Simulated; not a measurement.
# CaF2 (Fluorite, Fm-3m): modes against biaxial strain in the (001) plane, part 2 of 3

Wanted: the shifts of the zone-centre modes of CaF2 (Fluorite, Fm-3m) with strain.

DFT LDA, scalar-relativistic, plane waves, PAW; PAW set soft_1.

So far. Step 3 (Tight relaxation): The forces vanish by symmetry and the pressure is -0.009 GPa, within the tolerances set. The cell now holds 12.59 Å³/atom.

### 4. Zone-centre response at rest

The modes at rest are the reference of the series, and the response to a field gives the dielectric tensor and the Born charges.

input.yaml

```yaml
crystal:
  lattice:
    - [0.0, 2.6627689184, 2.6627689184]
    - [2.6627689184, 0.0, 2.6627689184]
    - [2.6627689184, 2.6627689184, 0.0]
  atoms:
    - { symbol: F, position: [0.25, 0.25, 0.25] }
    - { symbol: F, position: [0.75, 0.75, 0.75] }
    - { symbol: Ca, position: [0.0, 0.0, 0.0] }
kpoints:
  mp_grid: { grid: [8, 8, 8] }
hamiltonian:
  xc: lda
  pseudopotentials: { kind: paw, paw: { folder: soft_1 }, xc_functional: pbe }
scf:
  occupations: { method: fixed }
output:
  eigenvalues: true
phonons:
  method: dfpt
  dielectric: true
  rigid_motions: translations
```

The run is started by

```console
> dft run input.yaml --threads 4 --pin off --max-ram 10240MiB --backend cpu --events-out ev --progress --plain --runs-dir out
```

Numbers of over 12 decimals in the logs are rounded to 6 here.

What it wrote:

```text
[...]
Crystal: 3 atoms, lattice volume = 37.760 Å³
Basis set: ecut = 420 eV, 725 PW (Γ), exchange–correlation on 54×54×54 points (8 copies of the dense FFT grid, shifted against one another)
Bands: 16, of which v1, the nominal top of the filled ones, is band 12 counted from 1 (11 counted from 0)
Symmetry: 48 space group operations
k-points: 95 of 512 (irreducible under 4 space group operations, time reversal used)
[...]
SCF iter   1: F=—  HF=-3370.017438 eV  |F-HF|=—  |Δ(HF+E_count)|=         —  Δρ=1.78e-1  dr2=1.12e1  ethr=3.10e-3  ⟨swp⟩=4.7  Hψ=7775  notcnv=0  defer=164
[...]
SCF iter   9: F=-3366.665324 eV  HF=-3366.665324 eV  |F-HF|=7.73e-12  |Δ(HF+E_count)|=  3.27e-11  Δρ=1.31e-7  dr2=8.56e-12  ethr=1.00e-12  ⟨swp⟩=4.0  Hψ=6592  notcnv=0
SCF 1 converged in 9 iterations: F = -3366.665324 eV  dr2 = 8.56e-12
[...]
DFPT response loops at Γ: preconditioner auto → none (the input reference at scf.mixing.eps_inf says where Resta's filter doesn't serve); β = 0.50; Broyden in place of MSR1
SCF converged after 9 iterations
Free energy (F): -3366.665324 eV
[...]
Internal energy: -3366.665324 eV  (E = F + TS)
E sigma→0 (E₀):  -3366.665324 eV
Fermi energy:    3.664290 eV
[...]
--- Band table (eV; the first three rows and the last of 95) ---
  k-point 0: bands = [... 8 lower, 1.2480, 3.3924, 3.3924, 3.3924, 11.0432, 12.9857, 12.9857, 15.4658]
  k-point 1: bands = [... 8 lower, 1.4060, 3.1872, 3.3106, 3.3106, 11.4616, 13.0275, 13.0275, 15.2935]
  k-point 2: bands = [... 8 lower, 1.7776, 2.7606, 3.1069, 3.1069, 12.3835, 13.1244, 13.1244, 15.0115]
  k-point 94: bands = [... 8 lower, 2.5204, 2.5204, 3.3390, 3.5610, 12.1030, 13.6812, 13.9825, 13.9825]
--- Phonons (Γ-DFPT): 2 representative perturbations + reference, on 95 of 512 k-points (Σ response iterations 6) ---
  k mesh reduced under 4 symmetry operations, with k and −k counted as one. Each operation leaves every solved perturbation unchanged. A smaller set is not considered because the run solves the response to a homogeneous field
  ASR residual: 7.534e-5 → 0.000e0 eV/Å²; symmetrization residual: 9.118e-7 eV/Å²
  ASR residual per site (eV/Å²): 7.53e-5 7.53e-5 3.77e-5
  Γ frequencies (cm⁻¹): 0.00 0.00 0.00 277.87 277.87 277.87 338.81 338.81 338.81
  ε∞ (high-frequency dielectric tensor):
        2.369646    -0.000000    -0.000000
        0.000000     2.369646     0.000000
        0.000000    -0.000000     2.369646
  ε⁰ (static dielectric tensor: ions relaxed, cell fixed):
        7.271850    -0.000000     0.000000
       -0.000000     7.271850    -0.000000
        0.000000    -0.000000     7.271850
  ε⁰ − ε∞ (ionic part):
        4.902204    -0.000000     0.000000
       -0.000000     4.902204    -0.000000
        0.000000    -0.000000     4.902204
  softest optical mode at Γ: 277.87 cm⁻¹; the repairs (sum rule, projections) moved no ω² at Γ by more than (1.09 cm⁻¹)²
  Born effective charges Z* (e; rows j = field, columns β = displacement):
    site 0:
        -1.19008   -0.00000    0.00000
         0.00000   -1.19008    0.00000
         0.00000   -0.00000   -1.19008
    site 1:
        -1.19008    0.00000   -0.00000
         0.00000   -1.19008    0.00000
         0.00000   -0.00000   -1.19008
    site 2:
         2.38017   -0.00000   -0.00000
         0.00000    2.38017   -0.00000
         0.00000    0.00000    2.38017
  Z* charge neutrality: 1.712e-5 e pre-enforcement
  k-mesh period / interband length: 30.1 Å / 0.87 Å = 34.60 at k = (0.0000, 0.0000, 0.0000), direct gap 7.651 eV — 14 or more, which is no proof of convergence
  optical modes at Γ without the LO–TO term, one row a degenerate level:
      ω (cm⁻¹)  modes    IR ((D/Å)²/amu)
        277.87      3            20.1028
        338.81      3             0.0000
  optical modes at Γ + LO–TO along q̂ = [1.0000, 0.0000, 0.0000]:
      ω (cm⁻¹)  modes    IR ((D/Å)²/amu)
        277.87      2            13.4019
        338.81      3             0.0000
        486.76      1             6.7009
  optical modes at Γ + LO–TO along q̂ = [0.0000, 1.0000, 0.0000]:
      ω (cm⁻¹)  modes    IR ((D/Å)²/amu)
        277.87      2            13.4019
        338.81      3             0.0000
        486.76      1             6.7009
  optical modes at Γ + LO–TO along q̂ = [0.0000, 0.0000, 1.0000]:
      ω (cm⁻¹)  modes    IR ((D/Å)²/amu)
        277.87      2            13.4019
        338.81      3             0.0000
        486.76      1             6.7009
```

Wall time 16 s (4 threads of Intel Xeon at 2.50GHz (Skylake/Cascade Lake), shared host); peak memory 0.52 GiB; 55 s of CPU time.

Reading the cycles: dr2 is the Hartree energy of the density residual (eV), the measure of convergence; HF is the Harris–Foulkes estimate of the energy, which meets the free energy F at convergence.

This step gave:

| Quantity | Value |
| --- | --- |
| sum-rule residual before enforcement | 7.53e-5 eV/Å² |
| miss of the charge sum rule | 1.71e-5 e |
| point group | m-3m |
| highest optical mode at the zone centre (no LO-TO term) | 338.8 cm⁻¹ |
| lowest optical zone-centre mode | 277.9 cm⁻¹ |
| mean high-frequency dielectric constant | 2.370 |
| largest Born charge (third of the trace) | 2.380 e |
| mean static dielectric constant | 7.272 |
| top of the zone-centre spectrum with the field | 486.8 cm⁻¹ |

Without the LO-TO term. Patterns of degenerate modes are one choice out of their space. Modes at Γ, with each element's share of the kinetic energy:

| mode | frequency (cm⁻¹) | symmetry | F % | Ca % |
| --- | --- | --- | --- | --- |
| 1 | 0.0 | acoustic | 49 | 51 |
| 2 | 0.0 | acoustic | 49 | 51 |
| 3 | 0.0 | acoustic | 49 | 51 |
| 4 | 277.9 | T1u | 51 | 49 |
| 5 | 277.9 | T1u | 51 | 49 |
| 6 | 277.9 | T1u | 51 | 49 |
| 7 | 338.8 | T2g | 100 | 0 |
| 8 | 338.8 | T2g | 100 | 0 |
| 9 | 338.8 | T2g | 100 | 0 |

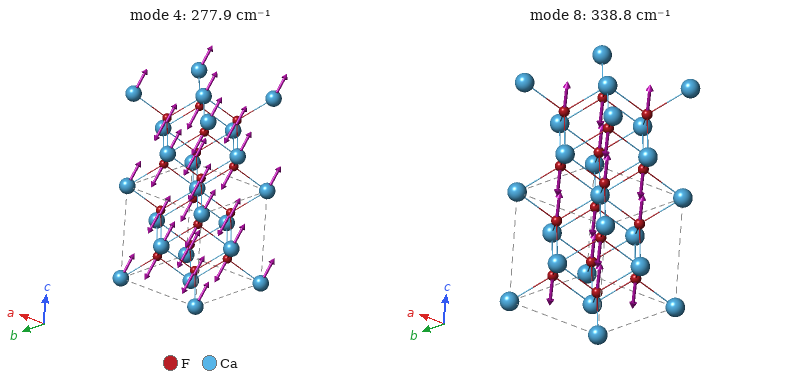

Displacement patterns of modes 4 and 8 at Γ; arrows are exaggerated. 1×1×2 conventional cells are drawn. Some periodic images of atoms are drawn too.

Optical modes at the zone centre, without and with the macroscopic field of the longitudinal modes; each column is sorted by frequency, so a row need not hold one and the same mode. Modes with and without the field, by row:

| rank among optical modes | no field (cm⁻¹) | q along (1, 0, 0) (cm⁻¹) |
| --- | --- | --- |
| 1 | 277.9 | 277.9 |
| 2 | 277.9 | 277.9 |
| 3 | 277.9 | 338.8 |
| 4 | 338.8 | 338.8 |
| 5 | 338.8 | 338.8 |
| 6 | 338.8 | 486.8 |

Born charge (rows field, columns displacement) (e), principal values of the symmetric part by kind of site:

| atom | atoms with these values | low | middle | high | mean |
| --- | --- | --- | --- | --- | --- |
| F1 | 2 | -1.19 | -1.19 | -1.19 | -1.19 |
| Ca3 | 1 | 2.38 | 2.38 | 2.38 | 2.38 |

In full for F1:

```
-1.19  0.00  0.00
 0.00 -1.19  0.00
 0.00  0.00 -1.19
```

High-frequency dielectric tensor:

```
2.37 0.00 0.00
0.00 2.37 0.00
0.00 0.00 2.37
```

Static dielectric tensor (ions relaxed, fixed cell):

```
7.27 0.00 0.00
0.00 7.27 0.00
0.00 0.00 7.27
```

Transverse modes. Infrared lines, with heights relative to the strongest:

| position (cm⁻¹) | label | relative intensity |
| --- | --- | --- |
| 278 | T1u | 100 |
| 339 | T2g | 0.0 |

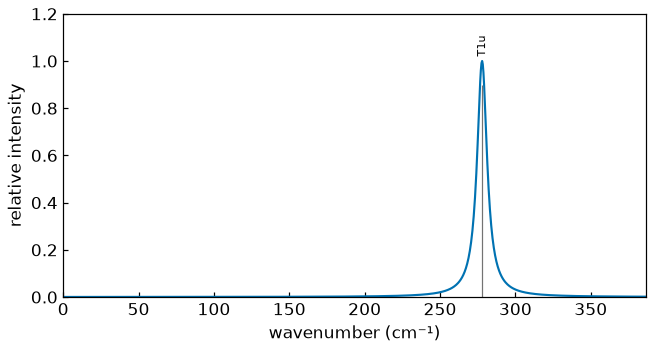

The infrared spectrum, broadened with Lorentzians of width 8 cm⁻¹; bars mark the lines.

Before it was imposed, the acoustic sum rule was missed by 7.5e-5 eV/Å² and the charge sum rule by 1.7e-5 e. Small misses are needed for a sound result but don't prove that mesh and cutoff are converged. The lowest optical mode is real, 278 cm⁻¹.

### 5. Relaxation of a member: biaxial strain of +4 % in the (001) plane

The cell takes a biaxial strain of +4 % in the (001) plane. The strained lengths are held, while the rest of the cell and the atoms relax.

input.yaml, the sections that differ from step 4:

```yaml
crystal:
  lattice:
    - [0.0, 2.7692796752, 2.6162162446]
    - [2.7692796752, 0.0, 2.6162162446]
    - [2.7692796752, 2.7692796752, 0.0]
  atoms:
    - { symbol: F, position: [0.25, 0.25, 0.25] }
    - { symbol: F, position: [0.75, 0.75, 0.75] }
    - { symbol: Ca, position: [0.0, 0.0, 0.0] }
  conventional_axes: [[-1, 1, 1], [1, -1, 1], [1, 1, -1]]
output:
  forces: true
  stress: true
  eigenvalues: true
relax:
  adjacent_minimum: "off"
  f_tol: 0.001
  max_steps: 60
  cell: { stress_tol: 0.01, fix: [a, b, gamma] }
# kpoints, hamiltonian, scf: as in step 4
# phonons: removed
```

What it wrote:

```text
[...]
Crystal: 3 atoms, lattice volume = 40.127 Å³
Basis set: ecut = 420 eV, 789 PW (Γ)
Bands: 16, of which v1, the nominal top of the filled ones, is band 12 counted from 1 (11 counted from 0)
Symmetry: 16 space group operations
[...]
k-points: 59 of 512
[...]
--- Relaxed structure (4 steps of the walk, 4 accepted, 2 SCFs on fresh bases) ---
[...]
cell:  # Å, volume = 39.9198 Å³
    - [0.0, 2.7692796752, 2.602703]
    - [2.7692796752, 0.0, 2.602703]
    - [2.7692796752, 2.7692796752, 0.0]
  atoms:
    - { symbol: F, position: [0.25, 0.25, 0.25] }
    - { symbol: F, position: [0.750000, 0.750000, 0.750000] }
    - { symbol: Ca, position: [0, 0, 0] }
[key lines of the parts left out:]
SCF converged after 6 iterations
Free energy (F): -3366.591702 eV
Fermi energy:    3.375685 eV
P = ⅓ Tr σ = -4.9504 GPa (-49.504 kbar)
```

The job ended after 8.9 s (4 threads; peak memory 0.35 GiB; 26 s of CPU time).

Relaxation path:

| step | energy less that of the first step (eV) | largest force component (eV/Å) | pressure (GPa) | volume (Å³) |
| --- | --- | --- | --- | --- |
| 1 | 0.0000 | 0.0000 | -5.35 | 40.13 |
| 2 | -0.0012 | 0.0000 | -4.91 | 39.92 |
| 3 | -0.0012 | 0.0000 | -4.94 | 39.93 |
| 4* | -0.0005 | 0.0000 | -4.97 | 39.93 |
| 5 | -0.0006 | 0.0000 | -4.95 | 39.92 |
| 6* | -0.0006 | 0.0000 | -4.95 | 39.92 |

Relaxation steps marked * repeat the geometry before them on a plane-wave basis chosen anew for their cell, so energy and pressure can jump there.

The run keeps the 16 symmetry operations that it works with, so distortions that break them were not tested.

| conventional cell, symmetrised | before | after | change |
| --- | --- | --- | --- |
| a (Å) | 3.916 | 3.916 | +0.0 % |
| b (Å) | 3.916 | 3.916 | +0.0 % |
| c (Å) | 5.232 | 5.205 | -0.5 % |
| volume (Å³/atom) | 13.38 | 13.31 | -0.5 % |

The relaxed structure:

```xyz
3
Lattice="0.0000 2.7693 2.6027 2.7693 0.0000 2.6027 2.7693 2.7693 0.0000" Properties=species:S:1:pos:R:3 pbc="T T T"
F     1.3846    1.3846    1.3014
F     4.1539    4.1539    3.9041
Ca    0.0000    0.0000    0.0000
```

Numbers from this step:

```
pressure          : -4.950 GPa
gap on the k-mesh : 6.705 eV
volume per atom   : 13.31 Å³
```

The forces vanish by symmetry.

The cell shrank by 0.5 % in volume.

### 6. Modes of this member: biaxial strain of +4 % in the (001) plane

The zone-centre modes follow for biaxial strain of +4 % in the (001) plane, with the response to a field.

input.yaml, the sections that differ from step 5:

```yaml
crystal:
  lattice:
    - [0.0, 2.7692796752, 2.6027025751]
    - [2.7692796752, 0.0, 2.6027025751]
    - [2.7692796752, 2.7692796752, 0.0]
  atoms:
    - { symbol: F, position: [0.25, 0.25, 0.25] }
    - { symbol: F, position: [0.75, 0.75, 0.75] }
    - { symbol: Ca, position: [0.0, 0.0, 0.0] }
output:
  eigenvalues: true
phonons:
  method: dfpt
  dielectric: true
  rigid_motions: translations
# kpoints, hamiltonian, scf: as in step 5
# relax: removed
```

What it wrote:

```text
[...]
Crystal: 3 atoms, lattice volume = 39.920 Å³
Basis set: ecut = 420 eV, 789 PW (Γ), exchange–correlation on 54×54×54 points (8 copies of the dense FFT grid, shifted against one another)
Bands: 16, of which v1, the nominal top of the filled ones, is band 12 counted from 1 (11 counted from 0)
Symmetry: 16 space group operations
k-points: 260 of 512 (irreducible under 1 space group operation, time reversal used)
[...]
SCF iter   1: F=—  HF=-3370.042902 eV  |F-HF|=—  |Δ(HF+E_count)|=         —  Δρ=1.79e-1  dr2=1.21e1  ethr=3.10e-3  ⟨swp⟩=4.9  Hψ=21243  notcnv=0  defer=467
[...]
SCF iter   9: F=-3366.591701 eV  HF=-3366.591701 eV  |F-HF|=5.64e-11  |Δ(HF+E_count)|=  5.83e-10  Δρ=3.69e-7  dr2=6.20e-11  ethr=1.00e-12  ⟨swp⟩=8.4  Hψ=27360  notcnv=0
SCF 1 converged in 9 iterations: F = -3366.591701 eV  dr2 = 6.20e-11
[...]
NSCF: frozen V_eff on 3 k-points
[...]
SCF converged after 9 iterations
Free energy (F): -3366.591701 eV
[...]
Internal energy: -3366.591701 eV  (E = F + TS)
E sigma→0 (E₀):  -3366.591701 eV
Fermi energy:    3.375678 eV
[...]
--- Band table (eV; the first three rows and the last of 260) ---
  k-point 0: bands = [... 8 lower, 0.9528, 2.7067, 2.7067, 3.1630, 10.0811, 11.9897, 12.4714, 14.3480]
  k-point 1: bands = [... 8 lower, 1.0707, 2.5563, 2.6407, 3.0327, 10.4839, 12.0565, 12.4791, 14.2160]
  k-point 2: bands = [... 8 lower, 1.3689, 2.2093, 2.4799, 2.7530, 11.3826, 12.2190, 12.5013, 13.9685]
  k-point 259: bands = [... 8 lower, 1.7797, 1.8115, 2.2316, 2.2755, 12.4106, 12.4540, 12.8547, 13.4933]
[...]
k mesh reduced under 1 symmetry operation, with k and −k counted as one. Each operation leaves every solved perturbation unchanged. A smaller set is not considered because the run solves the response to a homogeneous field
  ASR residual: 2.395e-4 → 0.000e0 eV/Å²; symmetrization residual: 1.399e-6 eV/Å²
  ASR residual per site (eV/Å²): 2.40e-4 2.40e-4 1.15e-4
  Γ frequencies (cm⁻¹): 0.00 0.00 0.00 234.64 236.09 236.09 287.96 287.96 349.15
  ε∞ (high-frequency dielectric tensor):
        2.358618     0.000000     0.000000
        0.000000     2.358618     0.000000
        0.000000     0.000000     2.287365
  ε⁰ (static dielectric tensor: ions relaxed, cell fixed):
        8.919885    -0.000000    -0.000000
       -0.000000     8.919885     0.000000
       -0.000000     0.000000     8.327279
  ε⁰ − ε∞ (ionic part):
        6.561267    -0.000000    -0.000000
       -0.000000     6.561267     0.000000
       -0.000000     0.000000     6.039915
[...]
Born effective charges Z* (e; rows j = field, columns β = displacement):
    site 0:
        -1.20282    0.00000    0.00000
         0.00000   -1.20282   -0.00000
         0.00000    0.00000   -1.14692
    site 1:
        -1.20282    0.00000    0.00000
         0.00000   -1.20282    0.00000
         0.00000    0.00000   -1.14692
    site 2:
         2.40563    0.00000    0.00000
         0.00000    2.40563   -0.00000
         0.00000   -0.00000    2.29384
  Z* charge neutrality: 2.164e-5 e pre-enforcement
[...]
optical modes at Γ without the LO–TO term, one row a degenerate level:
      ω (cm⁻¹)  modes    IR ((D/Å)²/amu)
        234.64      1             6.2237
        236.09      2            13.6902
        287.96      2             0.0000
        349.15      1             0.0000
  optical modes at Γ + LO–TO along q̂ = [1.0000, 0.0000, 0.0000]:
      ω (cm⁻¹)  modes    IR ((D/Å)²/amu)
        234.64      1             6.2237
        236.09      1             6.8451
        287.96      2             0.0000
        349.15      1             0.0000
        459.13      1             6.8451
  optical modes at Γ + LO–TO along q̂ = [0.0000, 1.0000, 0.0000]:
      ω (cm⁻¹)  modes    IR ((D/Å)²/amu)
        234.64      1             6.2237
        236.09      1             6.8451
        287.96      2             0.0000
        349.15      1             0.0000
        459.13      1             6.8451
  optical modes at Γ + LO–TO along q̂ = [0.0000, 0.0000, 1.0000]:
      ω (cm⁻¹)  modes    IR ((D/Å)²/amu)
        236.09      2            13.6902
        287.96      2             0.0000
        349.15      1             0.0000
        447.69      1             6.2237
```

Run time: 70 s. Hardware: 4 threads; peak memory 0.84 GiB; 3.9 min of CPU time.

Numbers from this step:

```
sum-rule residual before enforcement                    : 2.40e-4 eV/Å²
miss of the charge sum rule                             : 2.16e-5 e
point group                                             : 4/mmm
highest optical mode at the zone centre (no LO-TO term) : 349.1 cm⁻¹
lowest optical zone-centre mode                         : 234.6 cm⁻¹
mean high-frequency dielectric constant                 : 2.335
largest Born charge (third of the trace)                : 2.368 e
mean static dielectric constant                         : 8.722
top of the zone-centre spectrum with the field          : 459.1 cm⁻¹
```

Without the LO-TO term. Patterns of degenerate modes are one choice out of their space. The modes at Γ (shares of kinetic energy by element, %):

| mode | frequency (cm⁻¹) | symmetry | F % | Ca % |
| --- | --- | --- | --- | --- |
| 1 | 0.0 | acoustic | 49 | 51 |
| 2 | 0.0 | acoustic | 49 | 51 |
| 3 | 0.0 | acoustic | 49 | 51 |
| 4 | 234.6 | A2u | 51 | 49 |
| 5 | 236.1 | Eu | 51 | 49 |
| 6 | 236.1 | Eu | 51 | 49 |
| 7 | 288.0 | Eg | 100 | 0 |
| 8 | 288.0 | Eg | 100 | 0 |
| 9 | 349.1 | B1g | 100 | 0 |

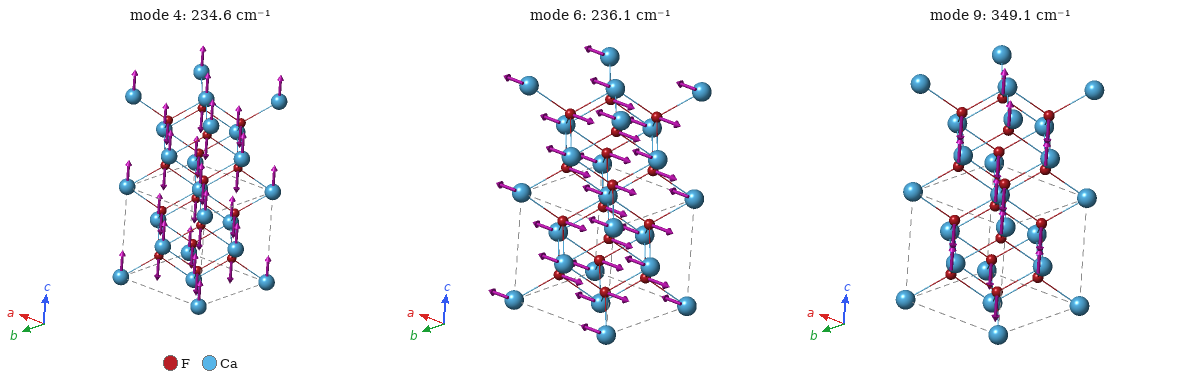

Displacement patterns of modes 4, 6 and 9 at Γ; arrows are exaggerated. 1×1×2 conventional cells are drawn. Some periodic images of atoms are drawn too.

Transverse modes. Infrared lines, with heights relative to the strongest:

| position (cm⁻¹) | relative intensity |
| --- | --- |
| 235 | 45 |
| 236 | 100 |
| 288 | 0.0 |
| 349 | 0.0 |

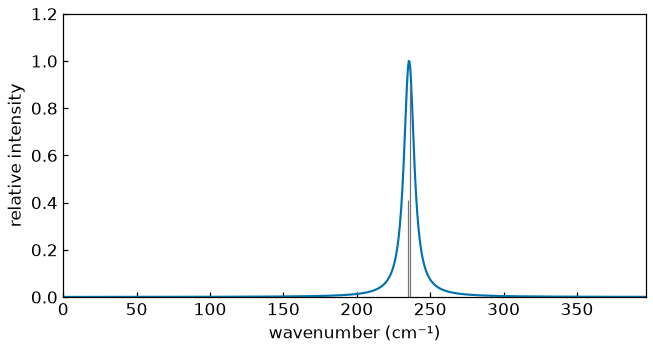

The infrared spectrum, broadened with Lorentzians of width 8 cm⁻¹; bars mark the lines.

Without the LO-TO term the lowest optical mode is real, 235 cm⁻¹, and the highest lies at 349.1 cm⁻¹.

For the highest optical mode at the zone centre (no LO-TO term), step 4 gave 339 cm⁻¹; this run, with strain 4 %, gives 349 cm⁻¹ (+3 %).

### 7. A member of the series: biaxial strain of -4 % in the (001) plane

The cell takes a biaxial strain of -4 % in the (001) plane. The strained lengths are held, while the rest of the cell and the atoms relax.

input.yaml, the sections that differ from step 6:

```yaml
crystal:
  lattice:
    - [0.0, 2.5562581616, 2.7171982174]
    - [2.5562581616, 0.0, 2.7171982174]
    - [2.5562581616, 2.5562581616, 0.0]
  atoms:
    - { symbol: F, position: [0.25, 0.25, 0.25] }
    - { symbol: F, position: [0.75, 0.75, 0.75] }
    - { symbol: Ca, position: [0.0, 0.0, 0.0] }
  conventional_axes: [[-1, 1, 1], [1, -1, 1], [1, 1, -1]]
output:
  forces: true
  stress: true
  eigenvalues: true
relax:
  adjacent_minimum: "off"
  f_tol: 0.001
  max_steps: 60
  cell: { stress_tol: 0.01, fix: [a, b, gamma] }
# kpoints, hamiltonian, scf: as in step 6
# phonons: removed
```

What it wrote:

```text
[...]
Crystal: 3 atoms, lattice volume = 35.511 Å³
Basis set: ecut = 420 eV, 709 PW (Γ)
Bands: 16, of which v1, the nominal top of the filled ones, is band 12 counted from 1 (11 counted from 0)
Symmetry: 16 space group operations
[...]
k-points: 59 of 512
[...]
--- Relaxed structure (4 steps of the walk, 4 accepted, 2 SCFs on fresh bases) ---
[...]
cell:  # Å, volume = 35.7692 Å³
    - [0.0, 2.5562581616, 2.736971]
    - [2.5562581616, 0, 2.736971]
    - [2.5562581616, 2.5562581616, 0]
  atoms:
    - { symbol: F, position: [0.25, 0.25, 0.25] }
    - { symbol: F, position: [0.750000, 0.750000, 0.750000] }
    - { symbol: Ca, position: [0, 0, 0] }
[key lines of the parts left out:]
SCF converged after 5 iterations
Free energy (F): -3366.581680 eV
Fermi energy:    4.447128 eV
P = ⅓ Tr σ = 6.1948 GPa (61.948 kbar)
```

The job ended after 8.8 s (4 threads; peak memory 0.34 GiB; 26 s of CPU time).

The steps of the relaxation:

| step | energy less that of the first step (eV) | largest force component (eV/Å) | pressure (GPa) | volume (Å³) |
| --- | --- | --- | --- | --- |
| 1 | 0.0000 | 0.0000 | 7.15 | 35.51 |
| 2 | -0.0005 | 0.0000 | 6.30 | 35.73 |
| 3 | -0.0004 | 0.0000 | 6.19 | 35.76 |
| 4* | -0.0012 | 0.0000 | 6.24 | 35.76 |
| 5 | -0.0012 | 0.0000 | 6.19 | 35.77 |
| 6* | -0.0013 | 0.0000 | 6.19 | 35.77 |

Relaxation steps marked * repeat the geometry before them on a plane-wave basis chosen anew for their cell, so energy and pressure can jump there.

The run keeps the 16 symmetry operations that it works with, so distortions that break them were not tested.

| conventional cell, symmetrised | before | after | change |
| --- | --- | --- | --- |
| a (Å) | 3.615 | 3.615 | -0.0 % |
| b (Å) | 3.615 | 3.615 | -0.0 % |
| c (Å) | 5.434 | 5.474 | +0.7 % |
| volume (Å³/atom) | 11.84 | 11.92 | +0.7 % |

The relaxed structure:

```xyz
3
Lattice="0.0000 2.5563 2.7370 2.5563 0.0000 2.7370 2.5563 2.5563 0.0000" Properties=species:S:1:pos:R:3 pbc="T T T"
F     1.2781    1.2781    1.3685
F     3.8344    3.8344    4.1055
Ca    0.0000    0.0000    0.0000
```

This step gave:

```yaml
pressure: 6.195 GPa
gap_on_the_k_mesh: 7.397 eV
volume_per_atom: 11.92 Å³
```

The forces vanish by symmetry.

The cell grew by 0.7 % in volume.

(Continued in part 3 of 3.)

[Logs are printed without paths, hosts, clocks, repeated set-up lines and the standing remarks that a program may print on its own settings, such as how far it seeks lower states.]

[Hosts, paths, dates, database ids (printed as entryN), source tags and the programs' standing remarks are cut or masked in the printed files.]
